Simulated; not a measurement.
# Decaying states in the gap of InGaP2, part 2 of 2

Wanted: the complex bands of InGaP2 across its gap.

unnamed code; PBE DFT, plane waves, PAW files (the session's first sound run).

So far, gap on path (eV): step 2 (band edges) 0.553.

## Step 5: Band edges at another level

This step: PBE DFT, plane waves, JTH PAW files (unnamed code).

The edges again with JTH files, at the same atoms.

File input.yaml:

```yaml
crystal:
  lattice:
    - [2.0273717651, 1.1705036343, 6.6343427726]
    - [-2.0273717651, 1.1705036343, 6.6343427726]
    - [0.0, -2.3410072687, 6.6343427726]
  atoms:
    - { symbol: In, position: [0.499753, 0.499753, 0.499753] }
    - { symbol: Ga, position: [0.999781, 0.999781, 0.999781] }
    - { symbol: P, position: [0.880425, 0.880425, 0.880425] }
    - { symbol: P, position: [0.370042, 0.370042, 0.370042] }
kpoints:
  mp_grid: { grid: [7, 7, 7] }
  band_path: { path: [VBM, CBM], npoints: 30 }
scf:
  occupations: { method: fixed }
hamiltonian:
  xc: pbe
  pseudopotentials: { kind: paw, source: jth }
output:
  eigenvalues: true
```

Started as:

```console
$ dft run input.yaml --threads 2 --pin off --max-ram 4096MiB --backend cpu --events-out ev --progress --plain --runs-dir out
```

Numbers of over 12 decimals in the logs are rounded to 6 here.

Log:

```text
Warning: <dir> the checks of this In dataset prove no rule for summing its radial tables, as where they were carried onto another mesh than they were made on, and Gregory's rule is taken, under which a leading mesh point left out moves its sums only by what lay on the interval it spanned. That does not make them correct, and they differ from Quantum ESPRESSO's on this file; a re-export a fraction of a mesh step off can move them. hamiltonian.pseudopotentials.radial_quadrature: simpson_from_first_knot sums it by `pw.x`'s rule; on a PAW file no value gives `pw.x`'s numbers. What more to know: hamiltonian.pseudopotentials.radial_quadrature, in the input reference
Warning: <dir> the checks of this Ga dataset prove no rule for summing its radial tables, as where they were carried onto another mesh than they were made on, and Gregory's rule is taken, under which a leading mesh point left out moves its sums only by what lay on the interval it spanned. That does not make them correct, and they differ from Quantum ESPRESSO's on this file; a re-export a fraction of a mesh step off can move them. hamiltonian.pseudopotentials.radial_quadrature: simpson_from_first_knot sums it by `pw.x`'s rule; on a PAW file no value gives `pw.x`'s numbers. What more to know: hamiltonian.pseudopotentials.radial_quadrature, in the input reference
Warning: <dir> the checks of this P dataset prove no rule for summing its radial tables, as where they were carried onto another mesh than they were made on, and Gregory's rule is taken, under which a leading mesh point left out moves its sums only by what lay on the interval it spanned. That does not make them correct, and they differ from Quantum ESPRESSO's on this file; a re-export a fraction of a mesh step off can move them. hamiltonian.pseudopotentials.radial_quadrature: simpson_from_first_knot sums it by `pw.x`'s rule; on a PAW file no value gives `pw.x`'s numbers. What more to know: hamiltonian.pseudopotentials.radial_quadrature, in the input reference
basis.fft_grid_basis auto: the FFT boxes are laid along the combinations [[1, 0, -1], [0, 1, -1], [0, 0, 1]] of the cell's own vectors, 4.055, 4.055 and 7.035 Å long. The dense box has 128×128×225 points. Along the cell's own vectors, as sized, it would have 225×225×225, 3.09 times as many. Of the 6 symmetry operations that the crystal satisfies within crystal.symmetry.tolerance (time reversal apart; of a slab, those [...]
Engine: dft, aarch64-unknown-linux-gnu
Pseudopotentials: kind: paw
Pseudopotential: In, paw, valence charge 13, recommended cutoff 9000 eV (normal), In.paw
Pseudopotential: Ga, paw, valence charge 13, recommended cutoff 3600 eV (normal), Ga.paw
Pseudopotential: P, paw, valence charge 5, recommended cutoff 840 eV (normal), P.paw
Functional definition: PBE
  parameter kappa = 0.804
  parameter beta = 0.066725
  exchange = pbe_x(kappa = kappa, mu = beta*pi^2/3)
  correlation = pbe_c(beta = beta)
Error: memory limit exceeded: the `cold-start seed` phase needs 4.38 GiB against the run's memory maximum of 4.00 GiB; largest carriers: wavefunctions 2.64 GiB, plane-wave basis 0.63 GiB, ion tables 0.54 GiB, unmodelled-tail allowance 0.30 GiB, trial-orbital tables 0.13 GiB; a later phase of this entry needs more than this one; a spill directory would not be enough: with 44 of 44 wavefunction blocks spilled the largest phase would still need 4.08 GiB
with nothing else changed it takes a maximum of at least 4.39 GiB, with nothing to spare, and 4.83 GiB leaves up to a tenth: --max-ram 4.83GiB where that set the maximum, else more of the term that did, and with no share typed, where 4.83 GiB is over 0.88 of the host's memory or its container's limit, a share of 0.88 or more that holds the maximum too (--max-ram-frac F), where one does; The budget is ten elevenths of [...]
```

Wall time 9.7 s (2 threads of Arm Neoverse V2, shared host); peak memory 1.1 GiB.

The program refused the input before any cycle.

The program's message: “Error: memory limit exceeded: the `cold-start seed` phase needs 4.38 GiB against the run's memory maximum of 4.00 GiB; largest carriers: wavefunctions 2.64 GiB, plane-wave basis 0.63 GiB, ion tables 0 …”

## Step 6: The same cell, other settings: scf.eigensolver.kind = "davidson"

This step: PBE DFT, plane waves, PAW files; complex bands by layer matching along the plane's normal; changed: scf.eigensolver.kind = "davidson" (unnamed code).

This run repeats an earlier one, its twin (the complex run, plane (001)), with one setting changed (scf.eigensolver.kind; files written aside). It is meant to test whether the numerical route changes the result or only the time. Where the input is shown as a difference, that is against the step before, not the twin.

File input.yaml:

```yaml
crystal:
  lattice:
    - [4.0547435302, 0.0, 0.0]
    - [2.0273717651, 3.511510903, 0.0]
    - [2.0273717651, 1.1705036343, 6.6343427726]
  atoms:
    - { symbol: In, position: [0.499753, 0.499753, 0.500741] }
    - { symbol: Ga, position: [0.999781, 0.999781, 0.000657] }
    - { symbol: P, position: [0.880425, 0.880425, 0.358725] }
    - { symbol: P, position: [0.370042, 0.370042, 0.889874] }
kpoints:
  mp_grid: { grid: [7, 7, 7] }
scf:
  occupations: { method: fixed }
  eigensolver: { kind: davidson }
hamiltonian:
  xc: pbe
output:
  eigenvalues: true
  transmission:
    leads: [[0, 0]]
    kpoints: [[0.0, 0.0], [0.5, 0.0]]
    e_range: [-1.0, 1.55]
    de: 0.06
```

Log:

```text
[...]
davidson cushion auto → on  (no smearing: the cushion is to keep the highest requested band from converging to the state above it; pin scf.eigensolver.cushion to override)
Crystal: 4 atoms, lattice volume = 94.462 Å³
Basis set: ecut = 420 eV, 1853 PW (Γ)
Bands: 22, of which v1, the nominal top of the filled ones, is band 18 counted from 1 (17 counted from 0)
Symmetry: 6 space group operations
[...]
k-points: 44 of 343 (time reversal used)
[...]
SCF iter   1: F=—  HF=-10893.415868 eV  |F-HF|=—  |Δ(HF+E_count)|=         —  Δρ=1.65e-3  dr2=6.43e-3  ethr=1.77e-3  ⟨swp⟩=9.0  Hψ=4787  notcnv=0
[...]
SCF iter   7: F=-10893.416797 eV  HF=-10893.416797 eV  |F-HF|=2.11e-8  |Δ(HF+E_count)|=   4.10e-7  Δρ=3.60e-6  dr2=1.63e-8  ethr=6.47e-10  ⟨swp⟩=4.0  Hψ=3060  notcnv=0
SCF 1 converged in 7 iterations: F = -10893.416797 eV  dr2 = 1.63e-8
[...]
transmission: 9 of 18 steps passed
transmission: 18 of 18 steps passed
SCF converged after 7 iterations
Free energy (F): -10893.416797 eV
[...]
Internal energy: -10893.416797 eV  (E = F + TS)
E sigma→0 (E₀):  -10893.416797 eV
Fermi energy:    6.640928 eV
[...]
--- Band table (eV; the first three rows and the last of 44) ---
  k-point 0: bands = [... 14 lower, 5.4825, 6.4665, 6.6409, 6.6409, 7.1935, 8.2467, 10.4577, 10.4577]
  k-point 1: bands = [... 14 lower, 5.5122, 5.7466, 6.5787, 6.5787, 7.5245, 8.4781, 10.5463, 10.5463]
  k-point 2: bands = [... 14 lower, 5.5918, 5.5918, 6.4303, 6.4303, 7.7047, 8.8414, 10.7455, 10.7455]
  k-point 43: bands = [... 14 lower, 3.2557, 3.6475, 4.6036, 4.8611, 8.9851, 9.3849, 11.0641, 11.5610]
--- Transmission ---
  basis      : 121 plane waves across, 9 finite elements along
  points     : 2, as listed
[...]
crystal 0  : P2In1Ga1, at the sites [0, 0], period 6.6343 Å: whole cells are its period
[...]
channels       : 0.000000e0 a spin
[...]
slowest decay  : 0.0558 /Å at (0.0000, 0.0000)
```

Wall time 16 s (2 threads); peak memory 0.4 GiB.

K parallel (0, 0); values up to 1.5 1/Å, a degenerate pair printed once or twice; energies at which all values exceed this have no row. Table of Im kz of the slowest decaying states by energy, zero at the highest filled level on the SCF mesh:

```
energy (eV)  decay 1 (Å⁻¹)  decay 2 (Å⁻¹)  decay 3 (Å⁻¹)  decay 4 (Å⁻¹)
     -1.000           1.17           1.19           1.33              -
     -0.820          0.152           1.12           1.18           1.36
     -0.580          0.162           1.05           1.15           1.41
     -0.400         0.0713          0.995           1.14           1.48
     -0.220          0.935           1.12              -              -
      0.020         0.0477         0.0742          0.851           1.10
      0.200         0.0560          0.218          0.785           1.08
      0.380         0.0502          0.283          0.713           1.06
      0.620          0.335          0.605           1.04           1.43
      0.800          0.361          0.508           1.02           1.39
      0.980          0.380          0.382           1.00           1.35
      1.220          0.201          0.203          0.396          0.975
      1.400          0.127          0.311          0.403          0.954
```

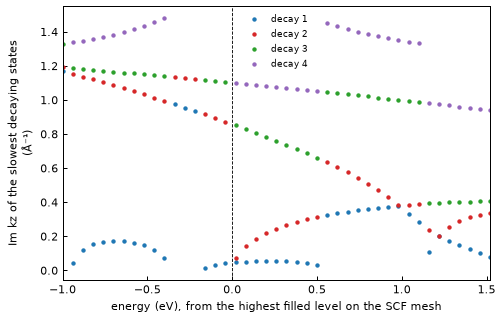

Im kz of the slowest decaying states against energy.

K parallel (0, 0). Re kz of states that move upwards against energy, zero at the highest filled level on the SCF mesh:

```
energy (eV)  channel 1 (Å⁻¹)  channel 2 (Å⁻¹)  channel 3 (Å⁻¹)
      -1.00           -0.149            0.341            0.341
      -0.82           -0.126                -                -
      -0.64           -0.101                -                -
      -0.40          -0.0644                -                -
      -0.22           -0.278           -0.278          -0.0267
      -0.04           -0.107           -0.107                -
       0.02                -                -                -
       0.14                -                -                -
       0.38                -                -                -
       0.56           0.0130                -                -
       0.74           0.0813                -                -
       0.92            0.153                -                -
       1.16                -                -                -
       1.34                -                -                -
       1.52                -                -                -
```

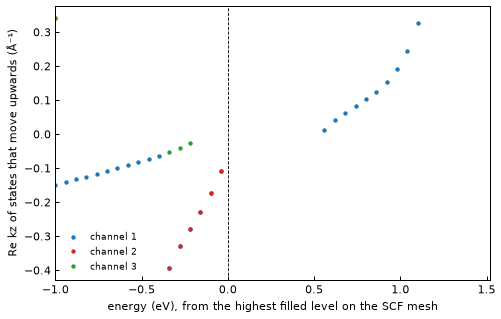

Re kz of states that move upwards, plotted against energy.

K parallel (0.5, 0); values up to 1.5 1/Å, a degenerate pair printed once or twice; energies at which all values exceed this have no row. Im kz of the slowest decaying states against energy, zero at the highest filled level on the SCF mesh:

```
energy (eV)  decay 1 (Å⁻¹)  decay 2 (Å⁻¹)  decay 3 (Å⁻¹)  decay 4 (Å⁻¹)
    -1.0000         0.0568          0.264          0.894              -
    -0.7600          0.107          0.200          0.267          0.855
    -0.5200          0.132          0.267          0.270          0.814
    -0.2200          0.148          0.263          0.324          0.760
     0.0200          0.153          0.256          0.353          0.715
     0.2600          0.152          0.247          0.374          0.666
     0.5000          0.145          0.234          0.389          0.613
     0.7400          0.130          0.217          0.400          0.555
     0.9800          0.103          0.196          0.406          0.490
     1.2200         0.0364          0.168          0.409          0.414
     1.5200          0.114          0.294          0.409              -
```

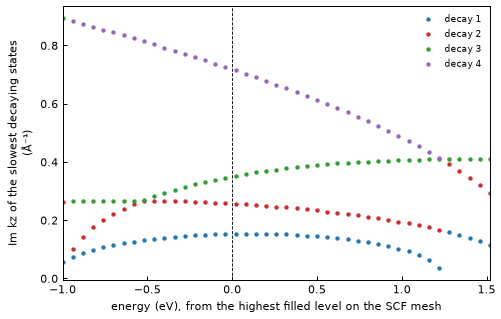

Im kz of the slowest decaying states, plotted against energy.

The energy agrees with the twin's within 2e-6 eV and the result to the printed digits, after as many cycles: the change makes no difference here.

## Step 7: What came out

* band gap: 0.553 eV
* least decay constant at mid-gap, normal to (001): 0.0558 Å⁻¹
* least decay constant on a mesh, normal to (001): 0.0554 Å⁻¹

In words: With PBE, the slowest decay at the wavevectors tried is κ = 0.0558 Å⁻¹, normal to (001). Through such a film the transmission near mid-gap falls as exp(−2κd), a factor of ten every 21 Å. A free electron under a barrier of half the gap would need a mass of 0.043 mₑ to decay at this rate. A semilocal functional narrows gaps, so real decay constants are likely larger.

[Logs are printed without paths, hosts, clocks, repeated set-up lines and the standing remarks that a program may print on its own settings, such as how far it seeks lower states.]

[Hosts, paths, dates, database ids (printed as entryN), source tags and the programs' standing remarks are cut or masked in the printed files.]
